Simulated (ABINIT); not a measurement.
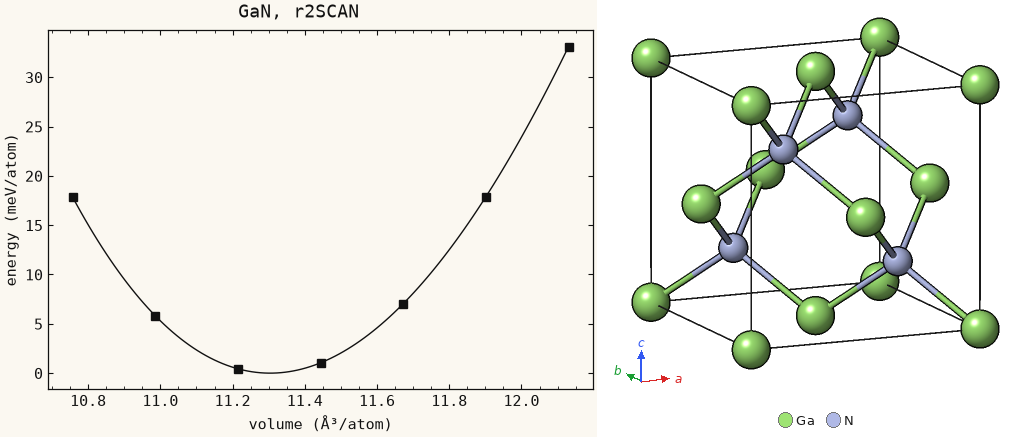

The picture above shows the energy against volume for GaN, space group F-43m (No. 216). The conventional cell is drawn beside the plot.

The given structure:
```cif
data_structure
_symmetry_space_group_name_H-M 'P 1'
_symmetry_Int_Tables_number 1
_cell_length_a 3.1869
_cell_length_b 3.1869
_cell_length_c 3.1869
_cell_angle_alpha 60.000
_cell_angle_beta 60.000
_cell_angle_gamma 60.000
_cell_volume 22.89
loop_
_atom_site_label
_atom_site_type_symbol
_atom_site_fract_x
_atom_site_fract_y
_atom_site_fract_z
_atom_site_occupancy
Ga1 Ga 0.00000 0.00000 0.00000 1
N1 N 0.25000 0.25000 0.25000 1
```

Calculation (ABINIT 10.8.3): plane-wave DFT, no spin polarisation; energies at scaled volumes of the given cell, shape and fractions fixed, counted from the fit's minimum, third-order Birch-Murnaghan fit. Level: r2SCAN.

k mesh 6×6×6; occupations Fermi–Dirac; smearing width 0.05 eV; potentials SG15 NC PBE v1.2; wave cutoff 2014 eV.

From this curve and the settings, what does the calculation give for the pressure at the same points?

The pressure falls from 10.89 GPa at volume 10.76 Å³/atom to −12.08 GPa at 12.13 Å³/atom, and changes sign near 11.31 Å³/atom.

```
volume (Å³/atom)  pressure (GPa)
           10.76           10.89
           10.99            6.00
           11.21            1.59
           11.44           -2.39
           11.67           -5.97
           11.90           -9.19
           12.13          -12.08
```

Note: meta gga on norm conserving file of another functional; pressures at fixed basis lie under the slope of the energies.

The r2SCAN equation of state behind this (2 atoms in its input) needed 3.5 min (wall time) on 4 MPI ranks of Arm Neoverse V1. The command was `mpirun --bind-to none -np 4 abinit run.abi > log 2>&1`. The host was shared with other jobs, which can slow a run.
